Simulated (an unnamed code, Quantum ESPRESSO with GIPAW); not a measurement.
# NaH: telling polymorphs apart by 23Na NMR

All values are calculated: GIPAW with PBE, plane-wave PAW files from pslibrary 1.0.0 recipes, without spin-orbit coupling and without the macroscopic shape term, which differs by a few ppm between crystals (Quantum ESPRESSO with GIPAW, a patched development version). 

Some cells are computed entries of the Materials Project and may be hypothetical forms.

2 structures of NaH from crystal databases, some of which may be hypothetical or stable only far from ambient conditions:

| form | space group | atoms in the primitive cell | its edges (Å) | geometry | Na sites |
| --- | --- | --- | --- | --- | --- |
| A | Fm-3m | 2 | 3.45, 3.45, 3.45 | atoms relaxed | NaH6 (1 atom) |
| B | Pm-3m | 2 | 2.96, 2.96, 2.96 | atoms relaxed | NaH8 (1 atom) |

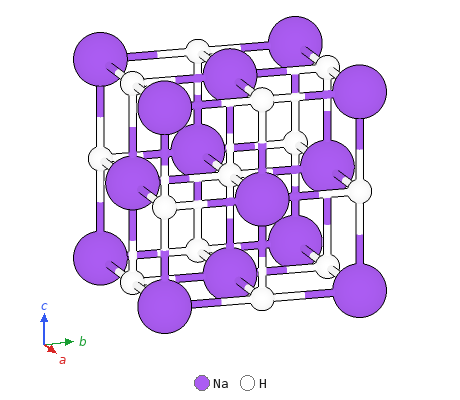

Form A (sodium purple, hydrogen white). Some periodic images of atoms are drawn too.

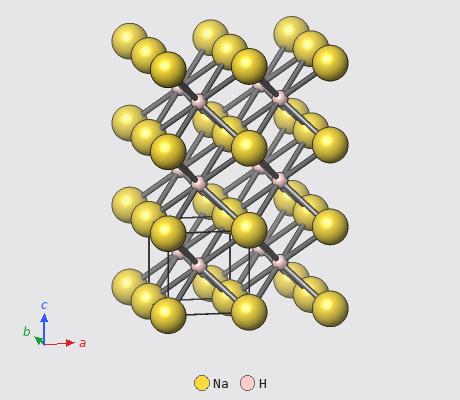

Form B (sodium yellow, hydrogen pink). 2×2×3 cells are drawn. Some periodic images of atoms are drawn too.

One of them gives these 23Na lines:

| σ_iso (ppm) | relative area | span (ppm) |
| --- | --- | --- |
| 535.6 | 1 | 0.0 |

**Question.** Which form is it?

Form A (Fm-3m). The calculated lines of all forms:

| form | σ_iso (ppm) | relative area | span (ppm) |
| --- | --- | --- | --- |
| A | 535.6 | 1 | 0.0 |
| B | 577.5 | 1 | 0.0 |

What tells it apart: from B, the position, 42 ppm apart, the form with more neighbours being the more shielded.

Measured cost of this study's runs, whether or not they are used above (PBE, NaH, 2 atoms, k-mesh 8×8×8), on shared hosts:

| program | run | cutoff | hardware | wall time |
| --- | --- | --- | --- | --- |
| unnamed code | SCF and fields at the nuclei | 420 eV | 2 threads of Arm Neoverse V2 | 0.36 s |
| unnamed code | SCF and fields at the nuclei | 420 eV | 4 threads of AMD EPYC 9R45 (Zen 5) | 0.23 s |

Each time is that of one step. Some steps read the files of earlier runs, which need not all be listed here.

[Hosts, paths, dates, database ids (printed as entryN), source tags and the programs' standing remarks are cut or masked in the printed files.]

[This study's Quantum ESPRESSO runs used a patched development version (8.0dev).]
